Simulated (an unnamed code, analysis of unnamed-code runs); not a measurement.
# The vacancy V_Mg in MgO (Fm-3m) at charge −1, part 2 of 2

How does the lattice of MgO (Fm-3m) respond to V_Mg at charge −1, and which states lie at the filling edge? The model is a cell of 54 host atoms with 1 Mg taken out.

unnamed code; plane-wave PAW DFT, PBEsol; relaxation and single points of a defect supercell at fixed charge in a uniform background.

So far: The structure; Relaxing the atoms, PBEsol.

## (2) Relaxing the atoms, PBEsol (continued)

Level of this step: plane-wave PAW DFT, PBEsol; relaxation of all atoms of a defect supercell at fixed charge in a uniform background; PAW set soft_1 (unnamed code).

Relaxation path:

| step | energy less that of the first step (eV) | largest force component (eV/Å) |
| --- | --- | --- |
| 1 | 0.0000 | 2.2001 |
| 2 | -1.7110 | 0.7802 |
| 3 | -2.1926 | 0.1537 |
| 4 | -2.2068 | 0.0301 |
| 5 | -2.2071 | 0.0100 |
| 6 | -2.2072 | 0.0008 |

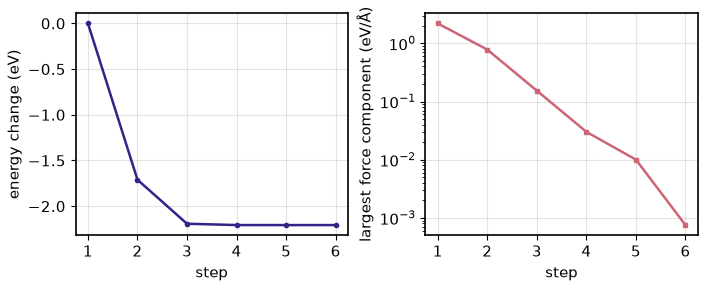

Energy and largest force along the relaxation.

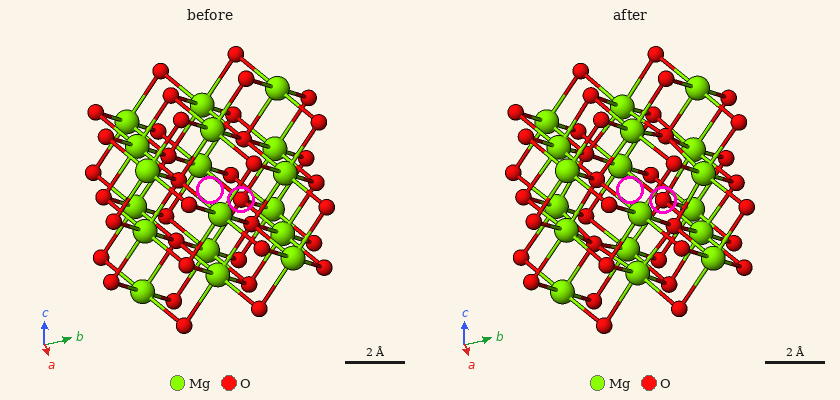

Before and after: the atoms that start within 5 Å of the centre. O32, which moves most, is ringed if it is among them. A ring with no atom in it marks the empty centre.

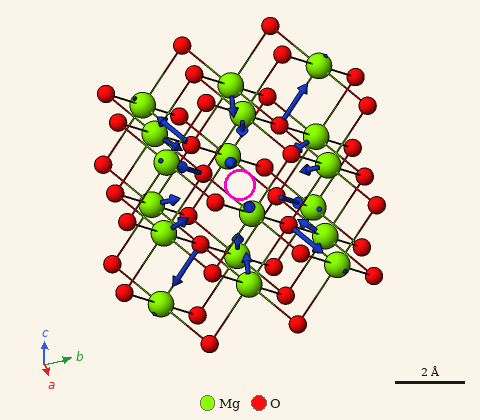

Displacements in the relaxation from the typed sites near the centre, exaggerated, the mean shift taken out; the longest in the cell stands for 0.13 Å. A ring marks the centre wherever it is empty.

The atoms that moved most (Å, from the sites as typed, ahead of the random displacement, the mean shift of all atoms taken out):

| atom | dx | dy | dz | length |
| --- | --- | --- | --- | --- |
| O32 | 0.000 | -0.126 | 0.000 | 0.126 |
| O34 | 0.126 | 0.000 | 0.000 | 0.126 |
| O50 | 0.000 | 0.000 | 0.126 | 0.126 |
| O46 | 0.000 | 0.126 | 0.000 | 0.126 |
| O44 | -0.126 | 0.000 | 0.000 | 0.126 |
| O28 | 0.000 | 0.000 | -0.126 | 0.126 |
| Mg35 | -0.046 | 0.000 | 0.046 | 0.065 |
| Mg21 | -0.046 | 0.046 | 0.000 | 0.065 |

The largest force component ends at 0.0008 eV/Å, within the tolerance of 0.01 eV/Å. The energy fell by 2.21 eV, counted from the randomly displaced start.

The atoms nearest to the centre after the run:

| atom | distance (Å) |
| --- | --- |
| O46 | 2.231 |
| O34 | 2.232 |
| O28 | 2.232 |
| O50 | 2.235 |
| O44 | 2.235 |
| O32 | 2.236 |
| Mg52 | 2.912 |
| Mg47 | 2.912 |
| Mg35 | 2.913 |
| Mg15 | 2.915 |
| Mg39 | 2.915 |
| Mg9 | 2.915 |
| Mg21 | 2.915 |
| Mg45 | 2.915 |
| Mg33 | 2.915 |
| Mg13 | 2.918 |

## (3) Single point

The relaxed structure is kept and the sampling changed to a 2×2×2 shifted mesh. This run also reports how far each state near the gap is spread, and the spin density at the nuclei.

The sampling is now a 2×2×2 shifted mesh.

File qm1_M1.point/input.yaml:

```yaml
crystal:
  checkpoint: "../qm1_M1.relax_smeared.run"
  host: checkpoint
total_charge: -1
basis:
  ecutwfc: 420
  xc_grid: 2
hamiltonian:
  xc: pbesol
  pseudopotentials: { kind: paw, paw: { folder: soft_1 }, xc_functional: pbe }
kpoints:
  mp_grid: { grid: [2, 2, 2], shift: [0.5, 0.5, 0.5] }
magnetization:
  spin_polarized: true
  initial_magnetization: 1
  spin_locking: { lock_magnetization: hard }
scf:
  occupations: { method: fermi_dirac, width: 0.01 }
  max_iter: 80
output:
  forces: true
  eigenvalues: true
  charged_corrections:
    epsilon: 3.24
    static_epsilon: 10.37
    defect_position: [0.666667, 0.666667, 0.333333]
  eigenstates: { localisation: true }
  populations: true
  efg: {}
checkpoint:
  read: "../qm1_M1.relax_smeared.run"
  write: "../qm1_M1.point.run"
  compress: false
  write_wavefunctions: false
  write_every: 100000
```

Launch:

```sh
dft run input.yaml --threads 4 --pin off --max-ram 7536MiB --backend cpu --events-out ev --progress --plain --runs-dir out
```

Numbers of over 12 decimals in the logs are rounded to 6 here.

The log of the run:

```text
[...]
Warning: the atoms were moved onto the symmetric positions of the space group found under crystal.symmetry.tolerance 1.0e-5 (fractional; [...]
Warning: at least one further symmetry operation maps every atom of the structure, as the run holds it, onto an atom to within 2.05e-5 (fractional), and is not used: no operation is sought that the atoms, as the run holds them, miss by more than 2.00e-5, [...]
Warning: 24 further operations each map every atom onto an atom to within the bar at which the run's group was sought, crystal.symmetry.tolerance = 1.0e-5 (fractional) or twice it, and were not used: together with those that the run uses (6 unitary) they do [...]
Warning: crystal.symmetry: narrowed to the stabiliser of the k-point mesh — unitary ops 6 → 2; [...]
Warning: checkpoint.read: the run can stay near the saved state's solution: 42 site(s) moved relative to the saved geometry (max |Δs| = 5.320e-6 fractional); [...]
crystal.checkpoint: the structure is that of <dir>, a `relax` run, at its step 6: its result, under pbesol at a charge of -1 e; 53 atoms read, 0 with a starting moment; crystal.structure_sha256 for this input is
[...]
Crystal: 53 atoms, lattice volume = 505.423 Å³
Basis set: ecut = 420 eV, 9841 PW (Γ), exchange–correlation on 120×120×120 points (8 copies of the dense FFT grid, shifted against one another)
Bands: 265, of which v1, the nominal top of the filled ones, is band 212 counted from 1 (211 counted from 0)
Symmetry: 2 space group operations
k-points: 3 of 8 (time reversal used)
[...]
Starting moments: Σ|m| = 1 μB on 53 of 53 sites; this step starts from the density that it was given
[...]
iter 1 solved again at ethr=3.18e-5 eV; its pass at ethr=3.10e-3 eV (dr2=1.34e-1 eV) is discarded
[...]
SCF iter  14: F=-64920.491070 eV  HF=-64920.491070 eV  |F-HF|=2.47e-10  |Δ(HF+E_count)|=   1.72e-9  Δρ=1.25e-7 (↑1.08e-7 ↓1.25e-7)  dr2=2.55e-10  dr2_m=1.30e-11  M=1.000 μB ∫|m|=1.096 μB  ethr=2.68e-12  ⟨swp⟩=2.3  Hψ=2818  notcnv=0
SCF 1 converged in 14 iterations: F = -64920.491070 eV  dr2 = 2.55e-10
[...]
SCF converged after 14 iterations
[...]
Magnetization: 1.0000 μB (212.0000 up, 211.0000 down)
Absolute magnetization: 1.0953 μB (∫|ρ↑−ρ↓|, with the PAW one-centre terms)
[...]
Per-site moments (μB) at R_I (Å): [(0.000625268, 0.821567), (0.030265, 0.867520), (-0.000195508, 0.867520), [... 50 left out ...]
Free energy (F): -64920.491070 eV
[...]
Internal energy: -64920.485351 eV  (E = F + TS)
E sigma→0 (E₀):  -64920.488211 eV
Entropy (-TS):   -0.005719 eV (-0.108 meV/atom)
Fermi energy:    7.594893 (↑ 10.103592, ↓ 7.594887) eV
[...]
--- Forces (eV/Å), atoms counted from 1 ---
  atom   1  Mg     0.02925366     0.02852578     0.07579044
  atom   2  O     -0.00746407    -0.00748481     0.01318050
  [... 12 atoms left out ...]
  atom  15  Mg    -0.00493726     0.04775906     0.04775906
  [... 12 atoms left out ...]
  atom  28  O      0.01877314     0.01897705     0.13981652
  [... 3 atoms left out ...]
  atom  32  O      0.01877314     0.13981652     0.01897705
  [... 1 atom left out ...]
  atom  34  O     -0.13980838    -0.01876638    -0.01876638
  atom  35  Mg     0.01304533     0.00044363    -0.01304068
  [... 8 atoms left out ...]
  atom  44  O      0.13985663     0.01910138     0.01910138
  [... 1 atom left out ...]
  atom  46  O     -0.01908964    -0.13984855    -0.01868041
  atom  47  Mg    -0.00039196     0.01260696    -0.01294252
  [... 2 atoms left out ...]
  atom  50  O     -0.01908964    -0.01868041    -0.13984855
  [... 1 atom left out ...]
  atom  52  Mg     0.04836624     0.04807165    -0.00422960
  [... 1 atom left out ...]
  max |Σ_I F_I| component: 2.42e-6 eV/Å
--- PAW observables at the nuclei: V_zz in 10²¹ V/m², potentials from the cell's mean, atoms counted from 1 ---
  [... 28 lines on atoms farther from the defect left out ...]
  atom  15  Mg V_zz =    -0.370080   η = 0.0917   by run symmetry: allowed
            electrostatic potential = -1104.057016 V   contact ρ = 7791.746409 e/Å³   contact ρ_s (e/Å³): all electrons -0.027908, valence -0.027442
  [... 24 lines on atoms farther from the defect left out ...]
  atom  28  O  V_zz =    -0.885040   η = 0.0979   by run symmetry: allowed
[...]
atom  32  O  V_zz =    -0.885040   η = 0.0979   by run symmetry: allowed
[...]
atom  34  O  V_zz =    -0.885128   η = 0.0979   by run symmetry: allowed
[...]
atom  35  Mg V_zz =    -0.366287   η = 0.0457   by run symmetry: allowed
[...]
atom  44  O  V_zz =    -0.884634   η = 0.0990   by run symmetry: allowed
[...]
atom  46  O  V_zz =    -0.884906   η = 0.0995   by run symmetry: allowed
[...]
atom  47  Mg V_zz =    -0.366033   η = 0.0447   by run symmetry: allowed
[...]
atom  50  O  V_zz =    -0.884906   η = 0.0995   by run symmetry: allowed
[...]
atom  52  Mg V_zz =    -0.370517   η = 0.0931   by run symmetry: allowed
[...]
--- Charged-cell corrections in eV (Makov–Payne, q = -1.000 e, ε = 3.240 of the electrons, 10.370 with the ions) ---
[...]
E_corr1          = +0.805746  (monopole, q²α_M/2εL)
  F Makov-Payne    = n/a  (the rows are of the electrons' constant alone; dft place-levels tells what screens the charge)
[...]
--- Band table (eV; the first three rows and the last of 6) ---
[...]
[... further k-points left out ...]
--- Löwdin populations: 53 sites ---
  site symbol       q [e]    m [muB]
     0     Mg      8.4750    -0.0017
     1      O      7.3645     0.0333
  [... 12 atoms left out ...]
    14     Mg      8.4682    -0.0017
  [... 12 atoms left out ...]
    27      O      7.3343     0.1017
  [... 3 atoms left out ...]
    31      O      7.3343     0.1017
  [... 1 atom left out ...]
    33      O      7.3343     0.1017
    34     Mg      8.4681    -0.0017
  [... 8 atoms left out ...]
    43      O      7.3342     0.1018
  [... 1 atom left out ...]
    45      O      7.3342     0.1018
    46     Mg      8.4681    -0.0017
  [... 2 atoms left out ...]
    49      O      7.3342     0.1018
  [... 1 atom left out ...]
    51     Mg      8.4682    -0.0017
  [... 1 atom left out ...]
  spilling = 0.009290 (of n_electrons = 423.000000)
```

It took 2.3 min on 4 threads of Arm Neoverse N1, shared host; peak memory 2.7 GiB; 9.1 min of CPU time.

The column dr2 measures how far the density is from self-consistency, as an energy; F and HF (Harris–Foulkes) agree once it is small.

Under PBEsol at a 2×2×2 shifted mesh the largest force component on this structure is 0.14 eV/Å, so it isn't at rest in these settings.

From eigenstates.tsv, first k-point; energies on the run's zero. The participation number counts the atoms that a state is spread over, of 53; bands count from 0.

| spin | band | energy (eV) | occupation | participation | largest share on | share |
| --- | --- | --- | --- | --- | --- | --- |
| down | 204 | 7.121 | 1.00 | 19.6 | O28 | 0.08 |
| down | 205 | 7.172 | 1.00 | 25.2 | O10 | 0.07 |
| down | 206 | 7.172 | 1.00 | 25.2 | O22 | 0.06 |
| down | 207 | 7.258 | 1.00 | 15.4 | O28 | 0.10 |
| down | 208 | 7.538 | 1.00 | 9.3 | O34 | 0.21 |
| down | 209 | 7.538 | 1.00 | 9.3 | O28 | 0.16 |
| down | 210 | 7.624 | 0.05 | 18.6 | O34 | 0.11 |
| down | 211 | 7.624 | 0.05 | 18.6 | O46 | 0.10 |
| down | 212 | 12.704 | 0.00 | 52.5 | O6 | 0.02 |
| down | 213 | 14.591 | 0.00 | 51.6 | O8 | 0.02 |
| down | 214 | 15.238 | 0.00 | 47.6 | O6 | 0.04 |
| up | 206 | 7.114 | 1.00 | 25.5 | O22 | 0.06 |
| up | 207 | 7.162 | 1.00 | 18.9 | O44 | 0.08 |
| up | 208 | 7.359 | 1.00 | 10.5 | O28 | 0.15 |
| up | 209 | 7.359 | 1.00 | 10.5 | O34 | 0.19 |
| up | 210 | 7.511 | 1.00 | 24.6 | O34 | 0.08 |
| up | 211 | 7.511 | 1.00 | 24.6 | O28 | 0.07 |
| up | 212 | 12.690 | 0.00 | 52.5 | O6 | 0.02 |
| up | 213 | 14.578 | 0.00 | 51.7 | O8 | 0.02 |
| up | 214 | 15.227 | 0.00 | 48.0 | O6 | 0.04 |
| up | 215 | 15.294 | 0.00 | 46.7 | O22 | 0.03 |
| up | 216 | 15.294 | 0.00 | 46.7 | O10 | 0.04 |

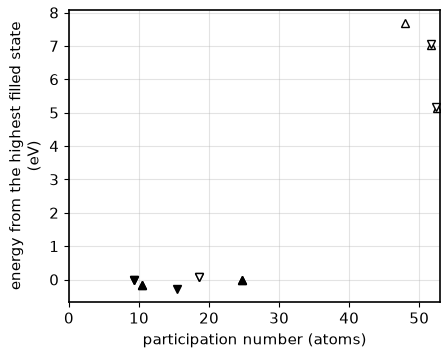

States next to the filling edge at the first k-point: energy against spread. Filled marks are occupied, open marks empty; triangles up and down are the spins.

Valence electrons by atom (Löwdin), nearest atoms first, with the excess over far atoms of the same element, which can also hold differences between inequivalent host sites (the log counts sites from 0):

| atom | distance from the centre (Å) | electrons | excess |
| --- | --- | --- | --- |
| O46 | 2.23 | 7.334 | -0.034 |
| O34 | 2.23 | 7.334 | -0.034 |
| O28 | 2.23 | 7.334 | -0.034 |
| O50 | 2.24 | 7.334 | -0.034 |
| O44 | 2.24 | 7.334 | -0.034 |
| O32 | 2.24 | 7.334 | -0.034 |
| Mg52 | 2.91 | 8.468 | -0.006 |
| Mg47 | 2.91 | 8.468 | -0.006 |

The largest moments in the atoms' spheres: O50 0.09, O46 0.09, O44 0.09, O32 0.09, O28 0.09, O34 0.09 μB.

Isotropic hyperfine couplings from the contact spin densities (Fermi contact term with core polarisation, no dipolar part), the largest:

| atom | isotope | distance from the centre (Å) | contact spin density (e/Å³) | A (MHz) |
| --- | --- | --- | --- | --- |
| O44 | 17O | 2.24 | 0.0318 | -2.9 |
| O46 | 17O | 2.23 | 0.0318 | -2.9 |
| O50 | 17O | 2.24 | 0.0318 | -2.9 |
| O28 | 17O | 2.23 | 0.0318 | -2.9 |
| O32 | 17O | 2.24 | 0.0318 | -2.9 |
| O34 | 17O | 2.23 | 0.0318 | -2.9 |
| Mg1 | 25Mg | 4.23 | -0.0297 | 1.2 |
| Mg7 | 25Mg | 4.23 | -0.0297 | 1.2 |
| Mg11 | 25Mg | 4.22 | -0.0297 | 1.2 |
| Mg19 | 25Mg | 4.23 | -0.0297 | 1.2 |

From the caveats of place-levels on the PBEsol run of this state at a 2×2×2 shifted mesh, each cut to its opening words:

- charge −1 (1 μB): it parts from the run at its places by a charge that spreads by about 2.9 Å along one vector (1.3 Å or more is wide), by its potential at epsilon 3.24, taken [...]
- charge −1 (1 μB): its alignment with the host at atomic sites is doubtful: the cell is too small to show whether the defect's potential has decayed: take a larger one

## (4) Summary of results

```json
{
  "charge": "−1",
  "total moment": "1.00 μB, locked in the input",
  "energy gained in the first finished relaxation of this state as set up": "2.21 eV, from the randomly displaced start",
  "largest displacement from the ideal sites": "0.13 Å",
  "atoms nearest to the centre": "O 2.23, O 2.23, O 2.23, O 2.24, O 2.24, O 2.24 Å",
  "states at the filling edge": "filled in part",
  "largest moment in an atom's sphere": "0.09 μB on O50; 5 others come within a tenth of that"
}
```

In words: At charge −1 the cell relaxes by 2.21 eV from its start (a figure that depends in part on that start) in its first finished relaxation; after the last one (PBEsol) atoms stand up to 0.13 Å from the ideal sites. place-levels (PBEsol) holds charge −1 at 1 μB, and puts (0/−1) at 0.26 eV above the valence top, with a gap of 4.62 eV. The energy fell by 2.207 eV from the randomly displaced start; against the sites as typed, O32 ends farthest off, by 0.13 Å, once the mean shift is taken out. Against a neutral run at the same places, place-levels reads the difference in charge as wide (2.86 Å where it is widest against the cell, wide from 1.26 Å); the carrier so read can be that of either run. Under PBEsol at a 2×2×2 shifted mesh, some levels at the filling edge are filled in part, under a smearing of 0.01 eV. Under PBEsol the spin or a carrier reads as spread out; as far as it is, those hyperfine couplings shrink as the cell grows and aren't those of a centre alone. What this leaves open: the images are only 8.9 Å apart; PBEsol makes the gap too small and tends to spread out bound carriers; force components of up to 0.14 eV/Å remain in a run at the final settings.

[Logs are printed without paths, hosts, clocks, repeated set-up lines and the standing remarks that a program may print on its own settings, such as how far it seeks lower states.]

[Hosts, paths, dates, database ids (printed as entryN), source tags and the programs' standing remarks are cut or masked in the printed files.]

[A defect's name tells the site on which it was built; relaxed atoms can leave that site.]

[For some hosts the program warned that the k-mesh of the response run may be too coarse for force constants and the static dielectric constant; such warnings are not shown here.]
